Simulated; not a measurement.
Run report: YSi2, geometry relaxation (part 1 of 2)

- system: YSi2 (3 atoms in the cell)
- method: DFT, PBEsol, PAW with the program's default frozen-core files, scalar-relativistic, no spin polarisation

The structure derives from an entry of the Crystallography Open Database. It belongs to a series of runs on one base structure; here: reactant 2 relaxed, PAW files. Figures and captions count atoms from 1; the log counts them from 0 in places.

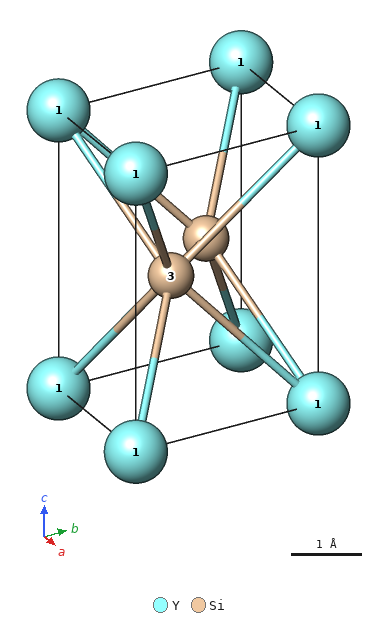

The structure as given in the input (ball-and-stick view of the cell of the calculation, seen slightly off an axis; atoms are numbered from 1 in the order of the input). Near neighbours in the crystal (not all of them lie inside the picture): Y has 12 Si at 3.04 Å; Si has 3 Si at 2.22 Å and 6 Y at 3.04 Å.

## Input
```yaml
crystal:
  lattice:
    - [3.85, 0.0, 0.0]
    - [-1.925, 3.3341978046, 0.0]
    - [0.0, 0.0, 4.14]
  atoms:
    - { symbol: "Y", position: [0.0, 0.0, 0.0] }
    - { symbol: Si, position: [0.3333333333, 0.6666666667, 0.5] }
    - { symbol: Si, position: [0.6666666667, 0.3333333333, 0.5] }
kpoints:
  mp_grid: { grid: [12, 12, 10] }
scf:
  occupations: { method: fermi_dirac, width: 0.05 }
hamiltonian:
  xc: pbesol
  pseudopotentials: { kind: paw }
output:
  forces: true
  stress: true
  eigenvalues: true
relax:
  f_tol: 0.005
  max_steps: 50
  cell: {}
```

Run as:
```bash
dft run input.yaml --threads 2 --pin off --max-ram 5120MiB --backend cpu --events-out ev --progress --plain --runs-dir out
```

## What the program printed
```
Engine: dft, aarch64-unknown-linux-gnu
Pseudopotentials: kind: paw
Pseudopotential: Y, paw, valence charge 11, recommended cutoff 420 eV (normal), Y.paw
Pseudopotential: Si, paw, valence charge 4, recommended cutoff 420 eV (normal), Si.paw
Functional definition: PBEsol
  exchange = pbesol_x
  correlation = pbesol_c
Crystal: 3 atoms, lattice volume = 53.144 Å³
Basis set: ecut = 420 eV, 1057 PW (Γ), exchange–correlation on 54×54×60 points (8 copies of the dense FFT grid, shifted against one another)
Bands: 14, of which v1, the nominal top of the filled ones, is band 10 counted from 1 (9 counted from 0)
Symmetry: 24 space group operations
Space group: P6/mmm (ITA 191), of the structure as read, at distance tolerance 3.8e-5 Å
k-points: 114 of 1440
Non-local potential: Y, projectors of the file, l = 0: 3, l = 1: 2, l = 2: 2, l = 3: 1
Non-local potential: Si, projectors of the file, l = 0: 2, l = 1: 2, l = 2: 2
PAW form: soft (Blöchl's): semilocal exchange-correlation on the pseudo side does not see the compensation charge
PAW frozen core: Y, regenerated for the run's functional, and the local potential with it (the file was generated under x = pbe(κ = 0.804, μ = 0.2195149727645171), c = pbe(β = 0.06672455060314922))
PAW frozen core: Si, regenerated for the run's functional, and the local potential with it (the file was generated under x = pbe(κ = 0.804, μ = 0.2195149727645171), c = pbe(β = 0.06672455060314922))
PAW one-centre angular grid: Y, 590 points (default); XC on 64 Gauss nodes
PAW one-centre angular grid: Si, 110 points (default); XC on 64 Gauss nodes
Initial density: superposition of atomic densities (neutral atoms: chi_scale 0, normalization atom), corrected by the library's trained network
Initial wavefunctions: pseudopotential atomic-orbital guess
Functional: x = pbesol(κ = 0.804, μ = 0.12345679012345678), c = pbesol(β = 0.046)
SCF iter   1: F=—  HF=-5039.683298 eV  |F-HF|=—  |Δ(HF+E_count)|=         —  Δρ=2.35e-3  dr2=4.78e-3  ethr=1.77e-3  ⟨swp⟩=5.3  Hψ=9463  notcnv=0
preconditioner: auto → none  [metal: Δε(μ)=0.025 eV  Ē_g=7.698 eV  σ=0.050 eV  W_gap=0.13  n_scr=8 (ndim 8)  ℏωp=16.9 eV  f_vac=0.000  D(μ)=1.80/eV (n_scr^D=20)  sad-step TF]
SCF iter   2: F=—  HF=-5039.682176 eV  |F-HF|=—  |Δ(HF+E_count)|=   1.12e-3  Δρ=1.30e-3  dr2=1.25e-3  ethr=2.51e-5  ⟨swp⟩=1.5  Hψ=2709  notcnv=0
SCF iter   3: F=—  HF=-5039.681950 eV  |F-HF|=—  |Δ(HF+E_count)|=   2.26e-4  Δρ=2.66e-4  dr2=1.27e-4  ethr=6.57e-6  ⟨swp⟩=2.5  Hψ=2173  notcnv=0
SCF iter   4: F=—  HF=-5039.681915 eV  |F-HF|=—  |Δ(HF+E_count)|=   3.52e-5  Δρ=6.59e-5  dr2=4.78e-6  ethr=6.69e-7  ⟨swp⟩=2.3  Hψ=2029  notcnv=0
SCF iter   5: F=—  HF=-5039.681920 eV  |F-HF|=—  |Δ(HF+E_count)|=   4.85e-6  Δρ=2.32e-5  dr2=6.23e-7  ethr=2.52e-8  ⟨swp⟩=2.0  Hψ=2233  notcnv=0
SCF iter   6: F=—  HF=-5039.681920 eV  |F-HF|=—  |Δ(HF+E_count)|=   1.62e-7  Δρ=9.22e-6  dr2=1.38e-7  ethr=5.26e-10  ⟨swp⟩=5.2  Hψ=7179  notcnv=0
SCF iter   7: F=-5039.681920 eV  HF=-5039.681920 eV  |F-HF|=8.16e-9  |Δ(HF+E_count)|=   3.64e-8  Δρ=2.76e-6  dr2=1.05e-8  ethr=5.26e-10  ⟨swp⟩=4.0  Hψ=4860  notcnv=0
SCF 1 converged in 7 iterations: F = -5039.681920 eV  dr2 = 1.05e-8
  greatest PAW one-centre occupation: 0.992 electrons in one spin orbital (limit 2), on the Y atom at site 0 (counted from 0), in its partial waves of l = 0
relax step   1: F+E_penalty+E_count = -5039.68191957 eV  Δ(F+E_penalty+E_count) = +0.000e0 eV  max|allowed force component| = 4.934e-17 eV/Å  Δτ_max = 0.0000 Å  P = +7.721 GPa  Ω = 53.144 Å³  (7 SCF iters, dr2 threshold 1.00e-7 eV, accepted)
Crystal: 3 atoms, lattice volume = 53.911 Å³
Initial density: handed on by an earlier stage of this run
Initial wavefunctions: those handed on with the density
iter 1 solved again at ethr=1.12e-4 eV; its pass at ethr=3.10e-3 eV (dr2=2.13e-2 eV) is discarded
SCF iter   1: F=—  HF=-5039.889324 eV  |F-HF|=—  |Δ(HF+E_count)|=         —  Δρ=5.44e-3  dr2=2.18e-2  ethr=1.12e-4  ⟨swp⟩=1.0  Hψ=11972  notcnv=0
preconditioner: auto → none  [metal: Δε(μ)=0.013 eV  Ē_g=7.578 eV  σ=0.050 eV  W_gap=0.06  n_scr=8 (ndim 8)  ℏωp=16.8 eV  f_vac=0.000  D(μ)=1.75/eV (n_scr^D=8)]
SCF iter   2: F=—  HF=-5039.882131 eV  |F-HF|=—  |Δ(HF+E_count)|=   7.19e-3  Δρ=1.94e-3  dr2=1.97e-3  ethr=1.12e-4  ⟨swp⟩=2.0  Hψ=2672  notcnv=0
SCF iter   3: F=—  HF=-5039.881625 eV  |F-HF|=—  |Δ(HF+E_count)|=   5.06e-4  Δρ=8.24e-4  dr2=3.46e-4  ethr=1.04e-5  ⟨swp⟩=2.6  Hψ=2623  notcnv=0
SCF iter   4: F=—  HF=-5039.881534 eV  |F-HF|=—  |Δ(HF+E_count)|=   9.15e-5  Δρ=2.24e-4  dr2=1.68e-5  ethr=1.82e-6  ⟨swp⟩=2.0  Hψ=2182  notcnv=0
SCF iter   5: F=—  HF=-5039.881538 eV  |F-HF|=—  |Δ(HF+E_count)|=   4.48e-6  Δρ=3.05e-5  dr2=2.54e-7  ethr=1.58e-9  ⟨swp⟩=4.3  Hψ=8129  notcnv=0
SCF iter   6: F=-5039.881539 eV  HF=-5039.881539 eV  |F-HF|=3.69e-9  |Δ(HF+E_count)|=   7.72e-8  Δρ=5.77e-6  dr2=8.73e-9  ethr=1.34e-9  ⟨swp⟩=2.6  Hψ=5201  notcnv=0
SCF 2 converged in 6 iterations: F = -5039.881539 eV  dr2 = 8.73e-9
relax step   2: F+E_penalty+E_count = -5039.88153852 eV  Δ(F+E_penalty+E_count) = -1.996e-1 eV  max|allowed force component| = 6.723e-16 eV/Å  Δτ_max = 0.0000 Å  P = +3.984 GPa  Ω = 53.911 Å³  energy of the carried Pulay correction = -1.924e-4 eV  (6 SCF iters, dr2 threshold 3.00e-7 eV, accepted)
Crystal: 3 atoms, lattice volume = 56.084 Å³
Basis set: ecut = 420 eV, 1117 PW (Γ), exchange–correlation on 54×54×60 points (8 copies of the dense FFT grid, shifted against one another)
iter 1 solved again at ethr=1.21e-5 eV; its pass at ethr=3.10e-3 eV (dr2=2.31e-3 eV) is discarded
SCF iter   1: F=—  HF=-5039.920204 eV  |F-HF|=—  |Δ(HF+E_count)|=         —  Δρ=2.29e-3  dr2=2.28e-3  ethr=1.21e-5  ⟨swp⟩=1.0  Hψ=11216  notcnv=0
preconditioner: auto → none  [metal: Δε(μ)=0.021 eV  Ē_g=7.406 eV  σ=0.050 eV  W_gap=0.10  n_scr=8 (ndim 8)  ℏωp=16.4 eV  f_vac=0.000  D(μ)=1.79/eV (n_scr^D=20)]
SCF iter   2: F=—  HF=-5039.919434 eV  |F-HF|=—  |Δ(HF+E_count)|=   7.69e-4  Δρ=1.01e-3  dr2=4.19e-4  ethr=1.20e-5  ⟨swp⟩=1.1  Hψ=1653  notcnv=0
SCF iter   3: F=—  HF=-5039.919306 eV  |F-HF|=—  |Δ(HF+E_count)|=   1.29e-4  Δρ=2.81e-4  dr2=1.14e-4  ethr=2.21e-6  ⟨swp⟩=2.0  Hψ=2240  notcnv=0
SCF iter   4: F=—  HF=-5039.919263 eV  |F-HF|=—  |Δ(HF+E_count)|=   4.21e-5  Δρ=4.88e-5  dr2=7.96e-7  ethr=6.00e-7  ⟨swp⟩=2.2  Hψ=2301  notcnv=0
SCF iter   5: F=-5039.919263 eV  HF=-5039.919263 eV  |F-HF|=7.46e-10  |Δ(HF+E_count)|=   2.75e-8  Δρ=7.92e-6  dr2=2.01e-8  ethr=1.58e-9  ⟨swp⟩=5.2  Hψ=7528  notcnv=0
SCF 3 converged in 5 iterations: F = -5039.919263 eV  dr2 = 2.01e-8
relax step   3: F+E_penalty+E_count = -5039.91926345 eV  Δ(F+E_penalty+E_count) = -3.772e-2 eV  max|allowed force component| = 2.405e-16 eV/Å  Δτ_max = 0.0000 Å  P = -0.355 GPa  Ω = 56.084 Å³  energy of the carried Pulay correction = -5.573e-4 eV  (5 SCF iters, dr2 threshold 3.00e-7 eV, accepted)
Crystal: 3 atoms, lattice volume = 55.642 Å³
iter 1 solved again at ethr=5.17e-6 eV; its pass at ethr=3.10e-3 eV (dr2=9.83e-4 eV) is discarded
SCF iter   1: F=—  HF=-5039.923276 eV  |F-HF|=—  |Δ(HF+E_count)|=         —  Δρ=1.09e-3  dr2=1.09e-3  ethr=5.17e-6  ⟨swp⟩=2.1  Hψ=11134  notcnv=0
preconditioner: auto → none  [metal: Δε(μ)=0.025 eV  Ē_g=7.410 eV  σ=0.050 eV  W_gap=0.12  n_scr=8 (ndim 8)  ℏωp=16.5 eV  f_vac=0.000  D(μ)=1.80/eV (n_scr^D=20)]
SCF iter   2: F=—  HF=-5039.922943 eV  |F-HF|=—  |Δ(HF+E_count)|=   3.32e-4  Δρ=3.65e-4  dr2=8.51e-5  ethr=5.17e-6  ⟨swp⟩=2.0  Hψ=2230  notcnv=0
SCF iter   3: F=—  HF=-5039.922915 eV  |F-HF|=—  |Δ(HF+E_count)|=   2.81e-5  Δρ=1.68e-4  dr2=1.29e-5  ethr=4.48e-7  ⟨swp⟩=2.5  Hψ=2633  notcnv=0
SCF iter   4: F=—  HF=-5039.922914 eV  |F-HF|=—  |Δ(HF+E_count)|=   1.27e-6  Δρ=6.22e-5  dr2=1.16e-6  ethr=6.77e-8  ⟨swp⟩=2.3  Hψ=2034  notcnv=0
SCF iter   5: F=-5039.922914 eV  HF=-5039.922914 eV  |F-HF|=5.44e-9  |Δ(HF+E_count)|=   1.47e-7  Δρ=7.69e-6  dr2=1.81e-8  ethr=1.58e-9  ⟨swp⟩=4.9  Hψ=6787  notcnv=0
SCF 4 converged in 5 iterations: F = -5039.922914 eV  dr2 = 1.81e-8
relax step   4: F+E_penalty+E_count = -5039.92291421 eV  Δ(F+E_penalty+E_count) = -3.651e-3 eV  max|allowed force component| = 2.159e-16 eV/Å  Δτ_max = 0.0000 Å  P = +0.120 GPa  Ω = 55.642 Å³  energy of the carried Pulay correction = -5.040e-4 eV  (5 SCF iters, dr2 threshold 3.00e-7 eV, accepted)
Crystal: 3 atoms, lattice volume = 55.729 Å³
iter 1 solved again at ethr=7.72e-8 eV; its pass at ethr=3.10e-3 eV (dr2=1.47e-5 eV) is discarded
SCF iter   1: F=—  HF=-5039.923004 eV  |F-HF|=—  |Δ(HF+E_count)|=         —  Δρ=1.24e-4  dr2=1.62e-5  ethr=7.72e-8  ⟨swp⟩=2.2  Hψ=10598  notcnv=0
preconditioner: auto → none  [metal: Δε(μ)=0.024 eV  Ē_g=7.420 eV  σ=0.050 eV  W_gap=0.12  n_scr=8 (ndim 8)  ℏωp=16.5 eV  f_vac=0.000  D(μ)=1.80/eV (n_scr^D=20)]
SCF iter   2: F=—  HF=-5039.922991 eV  |F-HF|=—  |Δ(HF+E_count)|=   1.28e-5  Δρ=3.74e-5  dr2=1.09e-6  ethr=7.72e-8  ⟨swp⟩=2.0  Hψ=2234  notcnv=0
SCF iter   3: F=-5039.922991 eV  HF=-5039.922991 eV  |F-HF|=5.14e-8  |Δ(HF+E_count)|=   2.92e-7  Δρ=1.59e-5  dr2=1.34e-7  ethr=8.71e-10  ⟨swp⟩=5.6  Hψ=7672  notcnv=0
SCF 5 converged in 3 iterations: F = -5039.922991 eV  dr2 = 1.34e-7
relax step   5: F+E_penalty+E_count = -5039.92299115 eV  Δ(F+E_penalty+E_count) = -7.694e-5 eV  max|allowed force component| = 1.850e-16 eV/Å  Δτ_max = 0.0000 Å  P = +0.003 GPa  Ω = 55.729 Å³  energy of the carried Pulay correction = -5.159e-4 eV  (3 SCF iters, dr2 threshold 1.65e-7 eV, accepted)
Basis set: ecut = 420 eV, 1117 PW (Γ), exchange–correlation on 60×60×54 points (8 copies of the dense FFT grid, shifted against one another)
Initial wavefunctions: pseudopotential atomic-orbital guess (no wavefunctions were taken with the density)
iter 1 solved again at ethr=6.50e-8 eV; its pass at ethr=3.10e-3 eV (dr2=1.24e-5 eV) is discarded
SCF iter   1: F=—  HF=-5039.924326 eV  |F-HF|=—  |Δ(HF+E_count)|=         —  Δρ=1.02e-4  dr2=6.78e-7  ethr=6.50e-8  ⟨swp⟩=3.0  Hψ=14221  notcnv=0
preconditioner: auto → none  [metal: Δε(μ)=0.025 eV  Ē_g=7.419 eV  σ=0.050 eV  W_gap=0.12  n_scr=8 (ndim 8)  ℏωp=16.5 eV  f_vac=0.000  D(μ)=1.80/eV (n_scr^D=20)]
SCF iter   2: F=—  HF=-5039.924314 eV  |F-HF|=—  |Δ(HF+E_count)|=   1.12e-5  Δρ=5.11e-5  dr2=1.42e-7  ethr=3.57e-9  ⟨swp⟩=2.4  Hψ=2083  notcnv=0
SCF iter   3: F=—  HF=-5039.924315 eV  |F-HF|=—  |Δ(HF+E_count)|=   4.73e-7  Δρ=1.50e-5  dr2=5.09e-8  ethr=7.48e-10  ⟨swp⟩=2.2  Hψ=2321  notcnv=0
SCF iter   4: F=—  HF=-5039.924315 eV  |F-HF|=—  |Δ(HF+E_count)|=   2.60e-8  Δρ=6.23e-7  dr2=9.27e-11  ethr=2.68e-10  ⟨swp⟩=2.1  Hψ=2155  notcnv=0
SCF iter   5: F=-5039.924315 eV  HF=-5039.924315 eV  |F-HF|=1.82e-12  |Δ(HF+E_count)|=  5.00e-11  Δρ=1.04e-7  dr2=4.34e-12  ethr=1.00e-12  ⟨swp⟩=5.8  Hψ=6631  notcnv=0
SCF 6 converged in 5 iterations: F = -5039.924315 eV  dr2 = 4.34e-12
relax step   6: F+E_penalty+E_count = -5039.92431493 eV  Δ(F+E_penalty+E_count) = -1.324e-3 eV  max|allowed force component| = 2.498e-16 eV/Å  Δτ_max = 0.0000 Å  P = +0.031 GPa  Ω = 55.729 Å³  stress off target by 4.28e-2 GPa  SCF on the basis re-selected at this cell (its energy is not comparable with the rows above)  (5 SCF iters)
```

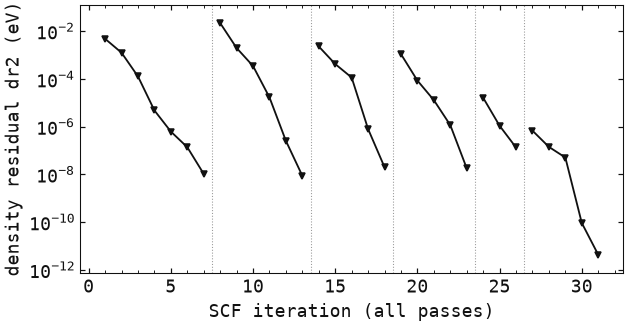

Convergence of the self-consistent field: density residual dr2 against the SCF iteration. The dotted lines part the SCF passes of the relaxation: geometry steps, rejected trials and re-solves on a re-selected basis. The 6 passes take 3 to 7 iterations each, 31 in all.

The run behind this (3 atoms in its input) took 20 s on 2 threads of Arm Neoverse V1, with a peak memory of 0.39 GiB. The host was shared, so the time is rough. The program was a development build.
